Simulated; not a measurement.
# Ga2O3 (R-3c): H_O, q = +2, part 2 of 2

Aim: the structure, spin and electronic states of H_O in Ga2O3 (R-3c) with charge +2. The model is a cell of 80 host atoms with 1 O taken out and 1 H put in.

Plane-wave PAW DFT, PBEsol; relaxation and single points of a defect supercell at fixed charge in a uniform background.

So far: Starting point; Relaxing the atoms, PBEsol.

### 2. Relaxing the atoms, PBEsol (continued)

Level of this step: plane-wave PAW DFT, PBEsol; relaxation of all atoms of a defect supercell at fixed charge in a uniform background; PAW set soft_1.

Step by step:

```tsv
step	energy less that of the first step (eV)	largest force component (eV/Å)
1	0.0000	1.6427
2	-1.1282	0.9215
3	-1.7066	0.2150
4	-1.7206	0.2542
5	-1.7395	0.0502
6	-1.7414	0.0334
7	-1.7419	0.0179
```

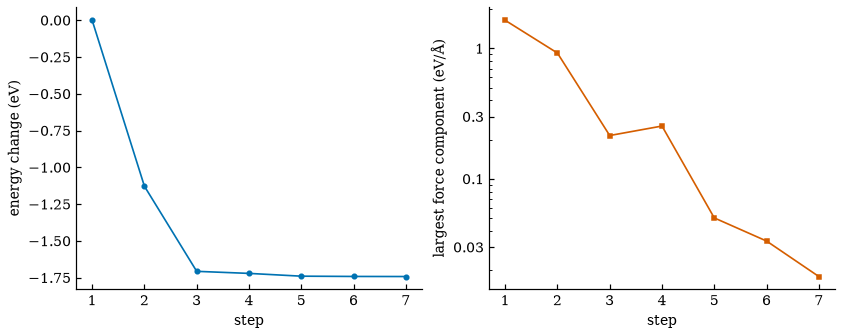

Energy and largest force along the relaxation.

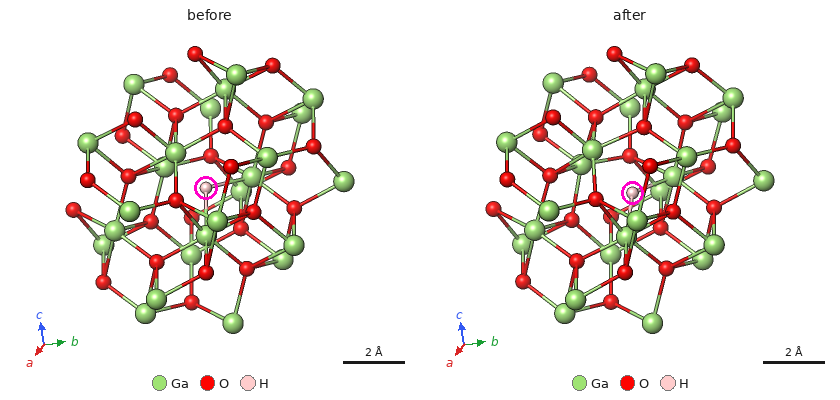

Before and after: the atoms that start within 5 Å of the centre. H48, which moves most, is ringed if it is among them.

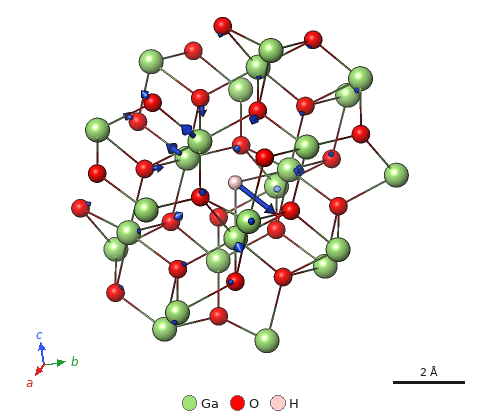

Displacements in the relaxation from the typed sites near the centre, exaggerated, the mean shift taken out; the longest in the cell stands for 0.30 Å.

The atoms that moved most (Å, from the sites as typed, ahead of the random displacement, the mean shift of all atoms taken out):

```tsv
atom	dx	dy	dz	length
H48	-0.148	0.256	0.000	0.296
Ga53	0.048	-0.104	-0.088	0.144
Ga54	0.066	-0.093	0.088	0.144
Ga42	0.016	0.070	0.072	0.102
Ga1	-0.067	0.021	-0.072	0.100
O57	0.033	0.037	-0.059	0.077
O46	-0.048	-0.010	0.059	0.077
O80	-0.072	0.023	0.011	0.077
```

The largest force component ends at 0.0179 eV/Å, within the tolerance of 0.02 eV/Å. The energy fell by 1.74 eV, counted from the randomly displaced start.

Neighbours of H48 at the end:

```tsv
atom	distance (Å)
Ga1	1.888
Ga42	1.892
Ga53	2.445
Ga54	2.445
O47	2.671
O66	2.672
O15	2.750
O55	2.751
O29	2.767
O50	2.768
O19	2.810
O80	2.810
```

### 3. Single point on the relaxed structure

The relaxed structure is kept and the sampling changed to a 2×2×2 shifted mesh. This run also reports how far each state near the gap is spread, and the spin density at the nuclei.

The sampling is now a 2×2×2 shifted mesh.

File qp2_M1.point/input.yaml:

```yaml
crystal:
  checkpoint: "../qp2_M1.relax.run"
  host: checkpoint
total_charge: 2
basis:
  ecutwfc: 420
  xc_grid: 2
hamiltonian:
  xc: pbesol
  pseudopotentials: { kind: paw, paw: { folder: soft_1 }, xc_functional: pbe }
kpoints:
  mp_grid: { grid: [2, 2, 2], shift: [0.5, 0.5, 0.5] }
magnetization:
  spin_polarized: true
  initial_magnetization: 1
  spin_locking: { lock_magnetization: hard }
scf:
  occupations: { method: fermi_dirac, width: 0.01 }
  max_iter: 100
output:
  forces: true
  eigenvalues: true
  charged_corrections:
    epsilon: [4.48, 4.48, 4.34]
    static_epsilon: [13.08, 13.08, 18.82]
    defect_position: [0.625, 0.276392, 0.473608]
  eigenstates: { localisation: true }
  populations: true
  efg: {}
  band_densities: [{ bands: [v1, v1] }, { bands: [c1, c1] }]
  write_density: true
  write_potential: true
  volumetric_format: npy
checkpoint:
  read: "../qp2_M1.relax.run"
  write: "../qp2_M1.point.run"
  compress: false
  write_wavefunctions: false
  write_every: 100000
```

Run with:

```sh
$ dft run input.yaml --threads 4 --pin off --max-ram 15073MiB --backend cpu --events-out ev --progress --plain --runs-dir out
```

Numbers of over 12 decimals in the logs are rounded to 6 here.

What it wrote:

```text
[...]
crystal.checkpoint: the structure is that of <dir>, a `relax` run, at its step 7: its result, under pbesol at a charge of 2 e; 80 atoms read, 0 with a starting moment; crystal.structure_sha256 for this input is
[...]
Crystal: 80 atoms, lattice volume = 776.784 Å³
Basis set: ecut = 420 eV, 15215 PW (Γ), exchange–correlation on 144×144×144 points (8 copies of the dense FFT grid, shifted against one another)
Bands: 429, of which v1, the nominal top of the filled ones, is band 349 counted from 1 (348 counted from 0)
Symmetry: 1 space group operations
[...]
k-points: 4 of 8 (time reversal used)
[...]
Stability of the state it starts from, as read at its close in the collinear treatment: not read negative (Ritz values of 1 − χ₀K, real part plus size of imaginary part, from 0.99 to 1.2, by its mixing steps under no symmetry); [...]
Starting moments: Σ|m| = 1 μB on 80 of 80 sites; this step starts from the density that it was given
[...]
iter 1 solved again at ethr=5.88e-6 eV; its pass at ethr=3.10e-3 eV (dr2=4.10e-2 eV) is discarded
[...]
SCF iter  10: F=-146207.823646 eV  HF=-146207.823646 eV  |F-HF|=7.28e-9  |Δ(HF+E_count)|=   3.43e-9  Δρ=7.10e-7 (↑7.10e-7 ↓7.04e-7)  dr2=1.31e-8  dr2_m=5.41e-10  M=1.000 μB ∫|m|=1.107 μB  ethr=1.43e-11  ⟨swp⟩=6.2  Hψ=17367  notcnv=0
SCF 1 converged in 10 iterations: F = -146207.823646 eV  dr2 = 1.31e-8
[...]
SCF converged after 10 iterations
[...]
Magnetization: 1.0000 μB (349.0000 up, 348.0000 down)
Absolute magnetization: 1.1074 μB (∫|ρ↑−ρ↓|, with the PAW one-centre terms)
[...]
Per-site moments (μB) at R_I (Å): [(0.00343329, 0.778962), (0.000154676, 0.789221), (0.000266994, 0.794782), [... 77 left out ...]
Free energy (F): -146207.823646 eV
[...]
Internal energy: -146207.816830 eV  (E = F + TS)
E sigma→0 (E₀):  -146207.820238 eV
Entropy (-TS):   -0.006816 eV (-0.085 meV/atom)
Fermi energy:    8.767723 (↑ 10.423541, ↓ 8.767723) eV
[...]
--- Forces (eV/Å), atoms counted from 1 ---
  atom   1  Ga    -0.03905938    -0.09155197    -0.02344732
  atom   2  Ga     0.03872049    -0.01323604    -0.00748314
  [... 12 atoms left out ...]
  atom  15  O     -0.02451784     0.06774795    -0.00076037
  [... 3 atoms left out ...]
  atom  19  O      0.02021928    -0.01342162     0.00140109
  [... 22 atoms left out ...]
  atom  42  Ga     0.09674553    -0.01711814     0.02213928
  [... 3 atoms left out ...]
  atom  46  O      0.01054538    -0.01387237     0.00781734
  [... 1 atom left out ...]
  atom  48  H     -0.01524101     0.02976150     0.00150776
  [... 4 atoms left out ...]
  atom  53  Ga    -0.01054134    -0.00827461    -0.02379395
  atom  54  Ga     0.01308660     0.00050174     0.02215581
  atom  55  O     -0.04772606     0.05609011     0.00003805
  [... 24 atoms left out ...]
  atom  80  O      0.00314891    -0.02447252    -0.00032370
  max |Σ_I F_I| component: 3.67e-5 eV/Å
--- PAW observables at the nuclei: V_zz in 10²¹ V/m², potentials from the cell's mean, atoms counted from 1 ---
  atom   1  Ga V_zz =    +4.970027   η = 0.5635   by run symmetry: allowed
            electrostatic potential = -4134.260673 V   contact ρ = 191124.137435 e/Å³   contact ρ_s (e/Å³): all electrons -0.378746, valence -0.369472
  [... 26 lines on atoms farther from the defect left out ...]
  atom  15  O  V_zz =    -5.735506   η = 0.6065   by run symmetry: allowed
[...]
atom  19  O  V_zz =    -5.133593   η = 0.2377   by run symmetry: allowed
[...]
atom  42  Ga V_zz =    +5.010353   η = 0.5582   by run symmetry: allowed
[...]
atom  46  O  V_zz =    -5.296480   η = 0.7242   by run symmetry: allowed
[...]
atom  48  H  V_zz =    +0.530495   η = 0.5057   by run symmetry: allowed
[...]
atom  53  Ga V_zz =    +5.795909   η = 0.2078   by run symmetry: allowed
[...]
atom  54  Ga V_zz =    +5.816312   η = 0.2083   by run symmetry: allowed
[...]
atom  55  O  V_zz =    -5.737896   η = 0.6061   by run symmetry: allowed
[...]
atom  80  O  V_zz =    -5.125607   η = 0.2366   by run symmetry: allowed
[...]
F Makov-Payne    = n/a  (the rows are of the electrons' constant alone; dft place-levels tells what screens the charge)
[...]
--- Band table (eV; the first three rows and the last of 8) ---
[...]
[... further k-points left out ...]
--- Löwdin populations: 80 sites ---
  site symbol       q [e]    m [muB]
     0     Ga     12.0421    -0.0023
     1     Ga     11.9580    -0.0021
  [... 12 atoms left out ...]
    14      O      6.6156     0.0304
  [... 3 atoms left out ...]
    18      O      6.6223     0.0099
  [... 22 atoms left out ...]
    41     Ga     12.0415    -0.0023
  [... 3 atoms left out ...]
    45      O      6.6271     0.0203
  [... 1 atom left out ...]
    47      H      1.0781     0.1252
  [... 4 atoms left out ...]
    52     Ga     11.9743    -0.0017
    53     Ga     11.9743    -0.0017
    54      O      6.6157     0.0300
  [... 24 atoms left out ...]
    79      O      6.6222     0.0099
  spilling = 0.002386 (of n_electrons = 697.000000)
--- Band densities, each state counted as filled ---
  window                                       electrons  max residual (eV)  cut levels
  bands: [v1, v1]                    1.000000 + 1.000000             2.3e-7           0
  bands: [c1, c1]                    1.000000 + 1.000000             1.2e-4           0
```

Run time: 6.3 min. Hardware: 4 threads of Arm Neoverse V1, shared host; peak memory 6.3 GiB; 23 min of CPU time.

Under PBEsol at a 2×2×2 shifted mesh the largest force component on this structure is 0.10 eV/Å, so it isn't at rest in these settings.

From eigenstates.tsv, first k-point; energies on the run's zero. The participation number counts the atoms that a state is spread over, of 80; bands count from 0.

```tsv
spin	band	energy (eV)	occupation	participation	largest share on	share
down	343	8.639	1.00	39.7	O8	0.05
down	344	8.644	1.00	41.5	O6	0.04
down	345	8.663	1.00	37.6	O67	0.05
down	346	8.668	1.00	33.8	O65	0.06
down	347	8.682	1.00	40.4	O10	0.04
down	348	8.767	0.52	32.2	H48	0.09
down	349	12.134	0.00	78.3	H48	0.02
down	350	13.448	0.00	16.5	H48	0.13
down	351	13.918	0.00	57.9	H48	0.06
down	352	14.209	0.00	22.4	H48	0.10
down	353	14.773	0.00	34.5	Ga53	0.08
up	343	8.603	1.00	35.5	O70	0.06
up	344	8.608	1.00	31.7	O8	0.08
up	345	8.626	1.00	32.6	O67	0.06
up	346	8.636	1.00	32.1	O65	0.07
up	347	8.650	1.00	37.0	O38	0.05
up	348	8.690	1.00	34.8	O20	0.06
up	349	12.110	0.00	78.4	H48	0.02
up	350	13.406	0.00	15.5	H48	0.14
up	351	13.890	0.00	60.0	H48	0.05
up	352	14.178	0.00	22.1	H48	0.11
up	353	14.755	0.00	34.0	Ga53	0.08
```

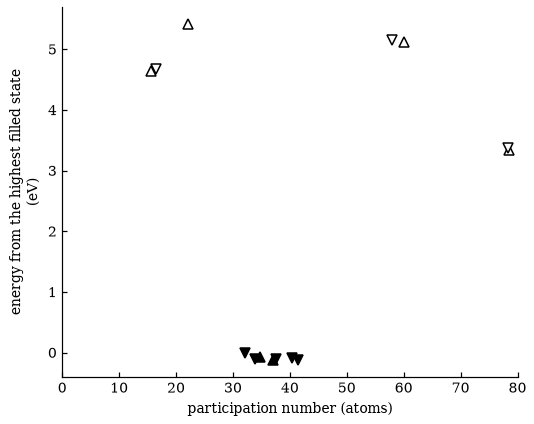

States next to the filling edge at the first k-point: energy against spread. Filled marks are occupied, open marks empty; triangles up and down are the spins.

Löwdin populations of the atoms near the centre, and their excess over far atoms of the same element, which can also hold differences between inequivalent host sites (the log counts sites from 0):

```tsv
atom	distance from the centre (Å)	electrons	excess
H48	0.29	1.078	-
Ga1	2.02	12.042	0.083
Ga42	2.02	12.041	0.083
Ga53	2.22	11.974	0.015
Ga54	2.22	11.974	0.015
O80	2.55	6.622	-0.004
O19	2.55	6.622	-0.004
O15	2.67	6.616	-0.011
```

The largest moments in the atoms' spheres: H48 0.10, O47 0.03, O66 0.03, O50 0.03, O29 0.03, O20 0.03 μB.

Isotropic hyperfine couplings from the contact spin densities (Fermi contact term with core polarisation, no dipolar part), the largest:

```tsv
atom	isotope	distance from the centre (Å)	contact spin density (e/Å³)	A (MHz)
H48	1H	0.29	0.353	233.6
Ga1	69Ga	2.02	-0.379	-60.4
Ga42	69Ga	2.02	-0.376	-59.9
Ga64	69Ga	3.78	-0.130	-20.7
Ga63	69Ga	3.77	-0.130	-20.7
Ga34	69Ga	4.68	-0.113	-18.1
Ga3	69Ga	4.67	-0.113	-18.0
Ga51	69Ga	4.60	-0.112	-17.9
Ga22	69Ga	4.61	-0.112	-17.9
Ga44	69Ga	3.51	-0.109	-17.4
```

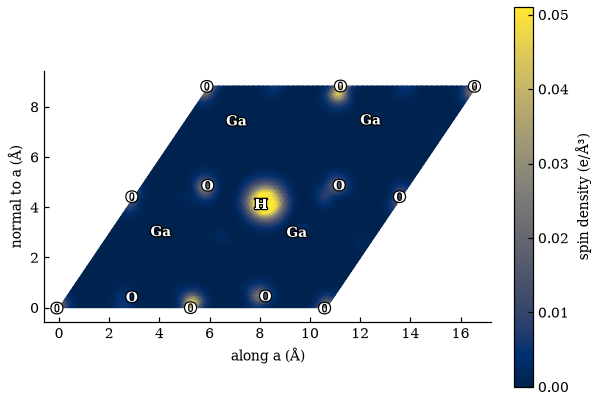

Spin density in the ac plane at fractional y = 0.276, through the centre, with atoms of Ga and O and H within 0.45 Å of it.

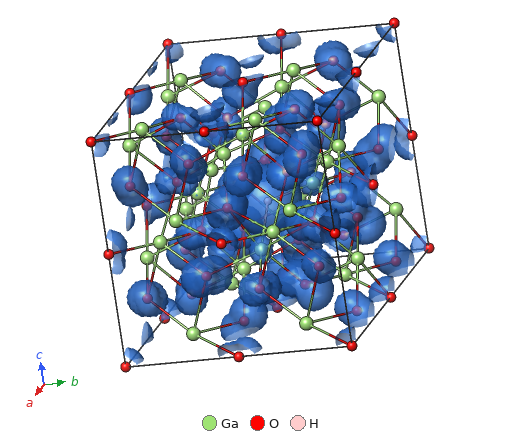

Surface of spin density = 0.0044 e/Å³, which holds about 70 % of the integral of its size. Bonds to atoms that aren't drawn are left out.

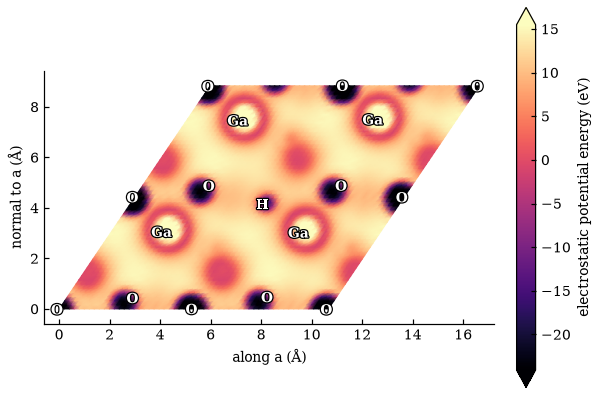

Electrostatic potential energy in the ac plane at fractional y = 0.276, through the centre, with atoms of Ga and O and H within 0.45 Å of it. With pseudopotentials it is smooth inside the atoms' cores, unlike the true potential.

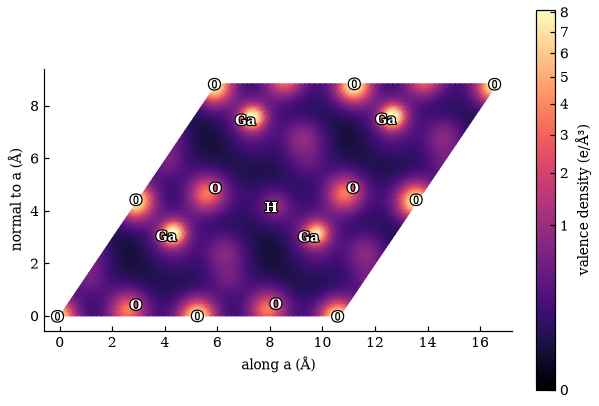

Valence density in the ac plane at fractional y = 0.276, through the centre, with atoms of Ga and O and H within 0.45 Å of it. It is the smooth field of the valence electrons, not physical close to the nuclei. The colour scale is stretched toward low values.

### 4. Results

| Quantity | Value |
| --- | --- |
| charge | +2 |
| total moment | 1.00 μB, locked in the input |
| energy gained in the first finished relaxation of this state as set up | 1.74 eV, from the randomly displaced start |
| largest displacement from the ideal sites | 0.30 Å |
| neighbours of H48 | Ga 1.89, Ga 1.89, Ga 2.45, Ga 2.45, O 2.67, O 2.67 Å |
| move of H48 off its site | 0.30 Å |
| states at the filling edge | filled in part |
| largest moment in an atom's sphere | 0.10 μB on H48 |

What this shows: At charge +2 the cell relaxes by 1.74 eV from its start (a figure that depends in part on that start) in its first finished relaxation; after the last one (PBEsol) atoms stand up to 0.30 Å from the ideal sites. The energy fell by 1.742 eV from the randomly displaced start; against the sites as typed, H48 ends farthest off, by 0.30 Å, once the mean shift is taken out. Under PBEsol at a 2×2×2 shifted mesh, some levels at the filling edge are filled in part, under a smearing of 0.01 eV. Under PBEsol the spin or a carrier reads as spread out; as far as it is, those hyperfine couplings shrink as the cell grows and aren't those of a centre alone. Limits: PBEsol makes the gap too small and tends to spread out bound carriers; force components of up to 0.10 eV/Å remain in a run at the final settings.

[Logs are printed without paths, hosts, clocks, repeated set-up lines and the standing remarks that a program may print on its own settings, such as how far it seeks lower states.]

[Hosts, paths, dates, database ids (printed as entryN), source tags and the programs' standing remarks are cut or masked in the printed files.]

[A defect's name tells the site on which it was built; relaxed atoms can leave that site.]

[For some hosts the program warned that the k-mesh of the response run may be too coarse for force constants and the static dielectric constant; such warnings are not shown here.]
